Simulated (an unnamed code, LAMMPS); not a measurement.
**Molecular dynamics of amorphous polyacrylonitrile (as short chains C14N4H18) at 480 K (108 atoms)**

Aim: follow amorphous polyacrylonitrile (as short chains C14N4H18) at 480 K (108 atoms) for a short time with forces from DFT, then look at structure and electrons in the last frame.

Program: the unnamed code. Level of theory: Kohn-Sham DFT, PBE+D3(BJ), PAW (set soft_2), plane waves. Results are calculated unless marked as measured.

**1. Starting point**

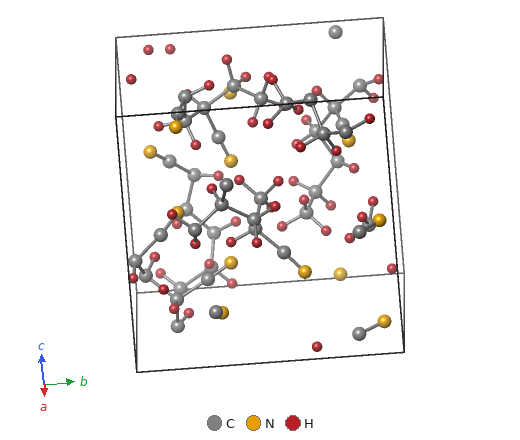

The cell as given, slightly off an axis (carbon grey, nitrogen orange, hydrogen red). Bonds to atoms that aren't drawn are left out.

The cell holds 108 atoms: 42 C, 12 N and 54 H. Cell: a = 10.691 Å, b = 10.691 Å, c = 10.691 Å, α = 90.0°, β = 90.0°, γ = 90.0°. 3 polyacrylonitrile chains of 4 units with methyl end groups placed at random, at 0.988 g/cm³; overlaps pushed apart, then 20 ps at 800 K with MMFF94 bonds, angles, torsions, charges and radii (Halgren, J. Comput. Chem. 17, 490 (1996)) in harmonic and 12-6 forms. Snapshot after 30 ps at 480 K and fixed volume.

What the set-up can't give: The network of contacts between molecules at the start is that of the classical potential that made the cell. The density was typed from a rule of thumb and may lie off the real one at this temperature. Only the Γ point is sampled, in a cell whose shortest periodic width is 11 Å.

**2. How the cell was made**

A classical potential makes the cell.

This step: classical MD, MMFF94 bonds, angles, torsions, charges and radii (Halgren, J. Comput. Chem. 17, 490 (1996)) in harmonic and 12-6 forms; charges of ions scaled by 0.8 (LAMMPS 22 Jul 2025 - Update 4).

in.lmp reads:

```
# amorphous polyacrylonitrile
units real
atom_style full
boundary p p p
bond_style harmonic
angle_style harmonic
dihedral_style opls
improper_style harmonic
special_bonds lj 0 0 0.5 coul 0 0 0.75
read_data data.lmp
neigh_modify delay 0 every 1 check yes one 4000
comm_modify cutoff 12.0
timestep 0.5
thermo_style custom step time temp pe press density
thermo_modify norm yes
# push overlapping molecules apart
pair_style soft 2.6
pair_coeff * * 0.0
variable a equal ramp(1,60)
fix ad all adapt 1 pair soft a * * v_a
velocity all create 800 652225 mom yes dist gaussian
fix lim all nve/limit 0.03
fix lan all langevin 800 800 50 652226 zero yes
thermo 1000
run 3000 post no
unfix ad
pair_style lj/cut/coul/long 9.0
pair_modify mix arithmetic tail yes
pair_coeff 1 1 0.0678 3.3680   # C
pair_coeff 2 2 0.0678 3.5530   # C
pair_coeff 3 3 0.0721 3.3270   # N
pair_coeff 4 4 0.0216 2.5400   # H
kspace_style pppm 1.0e-4
thermo 100
# [... 16 lines left out ...]
compute msd all msd com yes
thermo 7500
fix md all nvt temp 480 480 100
run 30000 post no
print "== T480: mean square displacement over the hold $(c_msd[4]:%.2f) A^2"
unfix md
uncompute msd
write_dump all custom T480.dump id type xs ys zs modify sort id
```

Launch:

```sh
lmp -in in.lmp -log none -nocite
```

Numbers of over 12 decimals in the logs are rounded to 6 here.

What it wrote:

```text
LAMMPS (22 Jul 2025 - Update 4)
Reading data file ...
  orthogonal box = (0 0 0) to (10.69066 10.69066 10.69066)
  108 atoms
  orthogonal box = (0 0 0) to (10.69066 10.69066 10.69066)
  105 bonds
  192 angles
  243 dihedrals
   Step          Time           Temp          PotEng         Press         Density
         0   0              800            0.44995682    -10732.675      0.98799961
      1000   500            620.05987      2.6283866      34420.99       0.98799961
      2000   1000           707.41797      2.937014       37007.854      0.98799961
      3000   1500           560.44848      2.6387225      32456.392      0.98799961
WARNING: Bond/angle/dihedral extent > half of periodic box length
PPPM initialization ...
  G vector (1/distance) = 0.27315619
  grid = 5 5 5
  estimated relative force accuracy = 3.5295688e-05
WARNING: Bond/angle/dihedral extent > half of periodic box length
   Step          Time           Temp          PotEng         Press         Density
      3000   1500           560.44848      1.9913495      16712.923      0.98799961
      3100   1550           560.44848     -0.46751706     14285.384      0.98799961
[... 14 lines left out ...]
WARNING: Bond/angle/dihedral extent > half of periodic box length
   Step          Time           Temp          PotEng         Press         Density
      2000   1000           587.62295      1.0095106     -736.68439      0.98799961
[... 5 lines left out ...]
WARNING: Bond/angle/dihedral extent > half of periodic box length
WARNING: Bond/angle/dihedral extent > half of periodic box length
   Step          Time           Temp          PotEng         Press         Density
[... 4 lines left out ...]
WARNING: Bond/angle/dihedral extent > half of periodic box length
WARNING: Bond/angle/dihedral extent > half of periodic box length
   Step          Time           Temp          PotEng         Press         Density
[... 2 lines left out ...]
     52500   51500          475.01227      0.48111651    -859.81326      0.98799961
     60000   59000          511.3273       0.2636981      9904.0228      0.98799961
     67500   66500          456.60362      0.53695093     2058.4845      0.98799961
     72000   71000          456.80208      0.3584535      602.46126      0.98799961
WARNING: Bond/angle/dihedral extent > half of periodic box length
== T480: mean square displacement over the hold 3.71 A^2
```

Hardware: 1 thread of Arm Neoverse V2, shared host.

The input also reads data.lmp (atoms, bonds and types; not printed here).

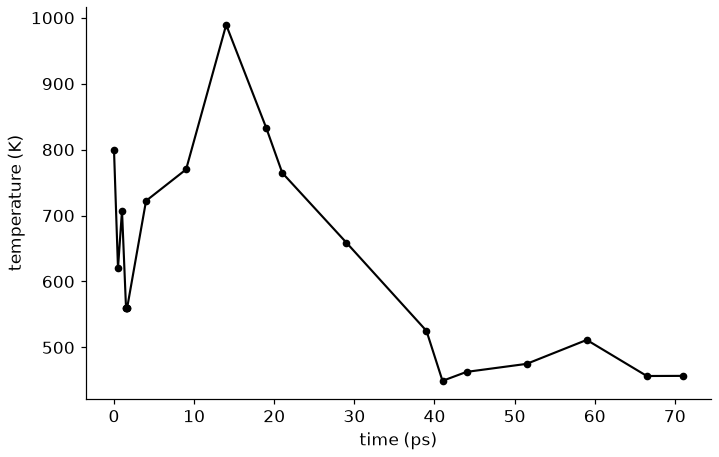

Temperature against time.

**3. Single point at the start**

A single point comes first, to see the forces before anything moves.

input.yaml reads:

```yaml
crystal:
  lattice:
    - [10.69066, 0.0, 0.0]
    - [0.0, 10.69066, 0.0]
    - [0.0, 0.0, 10.69066]
  atoms:
    - { symbol: C, position: [0.08033, 0.16566, 0.03011] }
    - { symbol: C, position: [0.09959, 0.28756, 0.11028] }
    - { symbol: C, position: [0.01154, 0.30557, 0.21546] }
    - { symbol: C, position: [0.88595, 0.30992, 0.1762] }
    - { symbol: "N", position: [0.78344, 0.33076, 0.14011] }
    - { symbol: C, position: [0.03367, 0.21002, 0.32132] }
    - { symbol: C, position: [0.03609, 0.25085, 0.4541] }
    - { symbol: C, position: [0.11504, 0.16512, 0.53839] }
    - { symbol: "N", position: [0.17853, 0.09791, 0.60023] }
    - { symbol: C, position: [0.89297, 0.25713, 0.50442] }
    - { symbol: C, position: [0.8495, 0.36317, 0.58263] }
    - { symbol: C, position: [0.93927, 0.38923, 0.68421] }
    - { symbol: "N", position: [0.0158, 0.40861, 0.75688] }
    - { symbol: C, position: [0.81232, 0.47868, 0.50269] }
    - { symbol: C, position: [0.69238, 0.47693, 0.42957] }
    - { symbol: C, position: [0.71342, 0.57725, 0.33565] }
    - { symbol: "N", position: [0.72919, 0.64923, 0.25821] }
    - { symbol: C, position: [0.57272, 0.50372, 0.50878] }
    - { symbol: H, position: [0.02787, 0.19907, 0.94769] }
    - { symbol: H, position: [0.16879, 0.12182, 0.99457] }
    - { symbol: H, position: [0.02495, 0.09493, 0.07728] }
    - { symbol: H, position: [0.19222, 0.28379, 0.15136] }
    - { symbol: H, position: [0.09785, 0.35952, 0.03981] }
    - { symbol: H, position: [0.04643, 0.39176, 0.26392] }
    - { symbol: H, position: [0.97219, 0.12428, 0.30615] }
    - { symbol: H, position: [0.12854, 0.17396, 0.29726] }
    - { symbol: H, position: [0.07371, 0.34108, 0.45534] }
    - { symbol: H, position: [0.82943, 0.25302, 0.43028] }
    - { symbol: H, position: [0.88109, 0.17711, 0.5677] }
    - { symbol: H, position: [0.75909, 0.32927, 0.61897] }
    - { symbol: H, position: [0.88508, 0.48343, 0.43403] }
    - { symbol: H, position: [0.83092, 0.56121, 0.55398] }
    - { symbol: H, position: [0.68455, 0.38258, 0.38237] }
    - { symbol: H, position: [0.54863, 0.42876, 0.57942] }
    - { symbol: H, position: [0.49948, 0.53952, 0.44889] }
    - { symbol: H, position: [0.60781, 0.5753, 0.58206] }
    - { symbol: C, position: [0.23736, 0.66104, 0.33663] }
    - { symbol: C, position: [0.1075, 0.69742, 0.37505] }
    - { symbol: C, position: [0.10696, 0.78959, 0.48736] }
    - { symbol: C, position: [0.9903, 0.87099, 0.47868] }
    - { symbol: "N", position: [0.91818, 0.94687, 0.4956] }
    - { symbol: C, position: [0.10817, 0.71882, 0.61179] }
    - { symbol: C, position: [0.16945, 0.79632, 0.71668] }
    - { symbol: C, position: [0.29606, 0.82346, 0.68626] }
    - { symbol: "N", position: [0.39537, 0.84441, 0.65389] }
    - { symbol: C, position: [0.08194, 0.89448, 0.76728] }
    - { symbol: C, position: [0.99456, 0.85, 0.87287] }
    - { symbol: C, position: [0.07676, 0.82058, 0.98084] }
    - { symbol: "N", position: [0.13151, 0.76612, 0.05447] }
    - { symbol: C, position: [0.88265, 0.76461, 0.83783] }
    - { symbol: C, position: [0.80097, 0.72439, 0.9486] }
    - { symbol: C, position: [0.73777, 0.83238, 0.00413] }
    - { symbol: "N", position: [0.68897, 0.92875, 0.03007] }
    - { symbol: C, position: [0.70961, 0.63156, 0.91302] }
    - { symbol: H, position: [0.30212, 0.65781, 0.4073] }
    - { symbol: H, position: [0.28007, 0.72981, 0.27368] }
    - { symbol: H, position: [0.23533, 0.56618, 0.28989] }
    - { symbol: H, position: [0.04642, 0.61809, 0.40428] }
    - { symbol: H, position: [0.04958, 0.74954, 0.29957] }
    - { symbol: H, position: [0.19325, 0.85033, 0.48239] }
    - { symbol: H, position: [0.16033, 0.64401, 0.58247] }
    - { symbol: H, position: [0.00757, 0.68355, 0.62645] }
    - { symbol: H, position: [0.19128, 0.73579, 0.79327] }
    - { symbol: H, position: [0.02974, 0.9403, 0.69925] }
    - { symbol: H, position: [0.14927, 0.96885, 0.80758] }
    - { symbol: H, position: [0.95583, 0.94205, 0.90576] }
    - { symbol: H, position: [0.91346, 0.67562, 0.8022] }
    - { symbol: H, position: [0.83494, 0.80584, 0.75318] }
    - { symbol: H, position: [0.86965, 0.67474, 0.00717] }
    - { symbol: H, position: [0.65907, 0.58562, 0.99389] }
    - { symbol: H, position: [0.63009, 0.67227, 0.8612] }
    - { symbol: H, position: [0.76929, 0.55817, 0.85816] }
    - { symbol: C, position: [0.41979, 0.53149, 0.85045] }
    - { symbol: C, position: [0.32157, 0.43183, 0.87742] }
    - { symbol: C, position: [0.32158, 0.31429, 0.80042] }
    - { symbol: C, position: [0.28661, 0.35812, 0.67108] }
    - { symbol: "N", position: [0.27394, 0.39723, 0.57091] }
    - { symbol: C, position: [0.4493, 0.24232, 0.79392] }
    [... 24 atom lines left out ...]
    - { symbol: H, position: [0.40817, 0.08784, 0.26118] }
    - { symbol: H, position: [0.45842, 0.96755, 0.16197] }
    - { symbol: H, position: [0.68079, 0.00769, 0.26921] }
    - { symbol: H, position: [0.66413, 0.87733, 0.43534] }
    - { symbol: H, position: [0.49596, 0.91825, 0.44074] }
    - { symbol: H, position: [0.53479, 0.82155, 0.31708] }
kpoints:
  mp_grid: { grid: [1, 1, 1] }
hamiltonian:
  xc: pbe
  dispersion: d3bj
scf:
  occupations: { method: gaussian, width: 0.05 }
output:
  forces: true
```

Launch:

```sh
dft run input.yaml --threads 4 --pin off --max-ram 8192MiB --backend cpu --events-out ev --progress --plain --runs-dir out
```

What it wrote:

```text
Engine: dft, aarch64-unknown-linux-gnu
Pseudopotentials: kind: paw
Pseudopotential: C, paw, valence charge 4, recommended cutoff 420 eV (normal), C.paw
Pseudopotential: N, paw, valence charge 5, recommended cutoff 420 eV (normal), N.paw
Pseudopotential: H, paw, valence charge 1, recommended cutoff 420 eV (normal), H.paw
[... 5 lines on functional and potentials left out ...]
Crystal: 108 atoms, lattice volume = 1221.838 Å³
Basis set: ecut = 420 eV, 23847 PW (Γ), exchange–correlation on 144×144×144 points (8 copies of the dense FFT grid, shifted against one another)
Bands: 249, of which v1, the nominal top of the filled ones, is band 141 counted from 1 (140 counted from 0)
Symmetry: 1 space group operations
Space group: P1 (ITA 1), of the structure as read, at distance tolerance 1.1e-4 Å
k-points: 1
[... 7 lines on functional and potentials left out ...]
Initial density: superposition of atomic densities (neutral atoms: chi_scale 0, normalization atom), corrected by the library's trained network
Initial wavefunctions: pseudopotential atomic-orbital guess
Functional: x = pbe(κ = 0.804, μ = 0.219515), c = pbe(β = 0.066725)
SCF iter   1: F=—  HF=-16004.564805 eV  |F-HF|=—  |Δ(HF+E_count)|=         —  Δρ=4.48e-3  dr2=3.54e-1  ethr=1.77e-3  ⟨swp⟩=6.0  Hψ=1149  notcnv=0  defer=34
preconditioner: auto → Resta (q_TF=auto, 2.137 Å⁻¹)  ε∞=2.4  [insulator: Δε(μ)=5.818 eV  Ē_g=14.867 eV  σ=0.050 eV  W_gap=1.00  n_scr=202 (ndim 8)  ℏωp=17.8 eV  f_vac=0.243  D(μ)=0.00/eV (n_scr^D=0)  ε∞_Penn≈2.4]
SCF iter   2: F=—  HF=-16004.547600 eV  |F-HF|=—  |Δ(HF+E_count)|=   1.72e-2  Δρ=2.35e-3  dr2=9.16e-2  ethr=1.26e-4  ⟨swp⟩=2.0  Hψ=425  notcnv=0  defer=102
SCF iter   3: F=—  HF=-16004.548634 eV  |F-HF|=—  |Δ(HF+E_count)|=   1.03e-3  Δρ=1.46e-3  dr2=3.59e-2  ethr=3.25e-5  ⟨swp⟩=2.0  Hψ=294  notcnv=0  defer=16
automatic band count: iteration 3 solves 163 bands in place of 249: the levels show a gap, and the empty bands left out lie too high to hold charge; the band table lists the bands solved (type scf.n_extra_bands for more)
SCF iter   4: F=—  HF=-16004.547208 eV  |F-HF|=—  |Δ(HF+E_count)|=   1.43e-3  Δρ=4.33e-4  dr2=3.55e-3  ethr=1.27e-5  ⟨swp⟩=2.0  Hψ=283  notcnv=0  defer=16
SCF iter   5: F=—  HF=-16004.547147 eV  |F-HF|=—  |Δ(HF+E_count)|=   6.12e-5  Δρ=2.50e-4  dr2=9.91e-4  ethr=1.26e-6  ⟨swp⟩=2.0  Hψ=279  notcnv=0  defer=16
SCF iter   6: F=—  HF=-16004.547089 eV  |F-HF|=—  |Δ(HF+E_count)|=   5.83e-5  Δρ=1.44e-4  dr2=3.16e-4  ethr=3.51e-7  ⟨swp⟩=2.0  Hψ=285  notcnv=0  defer=16
SCF iter   7: F=—  HF=-16004.547042 eV  |F-HF|=—  |Δ(HF+E_count)|=   4.64e-5  Δρ=3.26e-5  dr2=1.74e-5  ethr=1.12e-7  ⟨swp⟩=2.0  Hψ=279  notcnv=0  defer=16
SCF iter   8: F=—  HF=-16004.548046 eV  |F-HF|=—  |Δ(HF+E_count)|=   1.00e-3  Δρ=1.92e-5  dr2=5.56e-6  ethr=6.18e-9  ⟨swp⟩=2.0  Hψ=300  notcnv=0  defer=16
SCF iter   9: F=—  HF=-16004.548045 eV  |F-HF|=—  |Δ(HF+E_count)|=   7.55e-7  Δρ=6.84e-6  dr2=6.52e-7  ethr=1.97e-9  ⟨swp⟩=2.0  Hψ=286  notcnv=0  defer=16
SCF iter  10: F=-16004.548045 eV  HF=-16004.548045 eV  |F-HF|=2.35e-8  |Δ(HF+E_count)|=   2.51e-8  Δρ=2.06e-6  dr2=6.61e-8  ethr=3.55e-11  ⟨swp⟩=2.0  Hψ=585  notcnv=0
SCF 1 converged in 10 iterations: F = -16004.548045 eV  dr2 = 6.61e-8
  greatest PAW one-centre occupation: 0.846 electrons in one spin orbital (limit 2), on the N atom at site 48 (counted from 0), in its partial waves of l = 0
SCF converged after 10 iterations
Free energy (F): -16004.548045 eV
Harris-Foulkes:  -16004.548045 eV  (|F-HF|=2.35e-8)
Internal energy: -16004.548045 eV  (E = F + TS)
E sigma→0 (E₀):  -16004.548045 eV
Fermi energy:    0.551682 eV
--- Per-component energies (eV) ---
  E_band       = -2157.697726
  E_kinetic    = 6087.824272
  E_local      = -19218.392948  (includes V_loc(G=0)·N_el)
  E_nonlocal   = 1815.144757
  E_hartree    = 6859.194415
  E_xc         = -3200.402056
  E_vxc        = -4004.763044  (∫ρ·V_xc dr)
  E_paw        = -5732.224322  (= ΣΔE_a)
  E_vpaw       = -555.825678  (= ΣTr[D̂ρ^β])
  E_aug_tail   = -0.072608  (compensation charges beyond the density's cutoff)
  E_ewald      = -2609.391969
  E_disp       = -6.227586  (pairwise vdW)
  E_smearing   = -0.000000  (= −TS)
  E_closure    = -0.000000  (closes the sum)
  Σ components = -16004.548045   (vs F -16004.548045, Δ=0.00e0)
--- Forces (eV/Å), atoms counted from 1 ---
  atom   1  C      0.14931962     0.75448139    -0.52974328
  atom   2  C      1.27837783    -1.99285160    -1.65397207
  atom   3  C      1.14412593     0.62364468     2.32494665
  atom   4  C     -3.52661909     1.66069886    -0.99635113
  atom   5  N      1.96415019    -0.70421010     0.78765275
  atom   6  C      0.88756597    -3.35050563    -1.83700035
  atom   7  C     -2.10963031    -1.51810094     1.80287979
  atom   8  C      0.62090029    -0.49345783     0.21862924
  atom   9  N     -1.68792799     1.80856209    -1.67114616
  atom  10  C      2.51474201    -1.35570926     1.44021386
  atom  11  C     -0.96224733     1.13961041     0.60093490
  atom  12  C     -1.84702844    -0.14552740    -1.61356593
  atom  13  N      1.14552147     0.37885839     1.29314169
  atom  14  C      1.83286355    -1.00539377     0.32875515
[...]
atom 107  H      0.34000661    -0.51828346     0.24230578
  atom 108  H      0.86885949     0.06254335    -0.13789544
  max |Σ_I F_I| component: 3.79e-5 eV/Å
```

Wall time 5.5 s (4 threads of Arm Neoverse V2, shared host); peak memory 1.1 GiB; 21 s of CPU time.

Read from the output:

| Item | Value |
| --- | --- |
| free energy | -16004.5480 eV |
| free energy per atom | -148.1903 eV/atom |
| SCF cycles | 10 |
| r.m.s. force component | 1.237 eV/Å |
| longest force | 5.117 eV/Å |
| Fermi energy | 0.5517 eV |

The r.m.s. force component of 1.2 eV/Å sets the starting point.

Neighbours are counted within 1.34 Å (H-C), 1.85 Å (C-C), 1.62 Å (C-N).

Length of the force by element and coordination:

```
element  coordination  atoms  mean length of the force (eV/Å)  spread  least  most
      C           all     42                             2.46    1.05  0.619  5.12
      C             2     12                             2.85    1.36  0.619  5.12
      C             4     30                             2.31   0.852  0.870  3.92
      H           all     54                             1.24   0.685  0.289  3.15
      N           all     12                             2.47    1.02  0.549  3.81
```

(Continued in part 2 of 4.)

[Logs are printed without paths, hosts, clocks, repeated set-up lines and the standing remarks that a program may print on its own settings, such as how far it seeks lower states.]

[Hosts, paths, dates, database ids (printed as entryN), source tags and the programs' standing remarks are cut or masked in the printed files.]

[The MMFF94 radii named for the starting cell were scaled by 0.96; in molecules described by MMFF94, hydrogen bound to N, O or S took a small fixed 12-6 site in their place.]
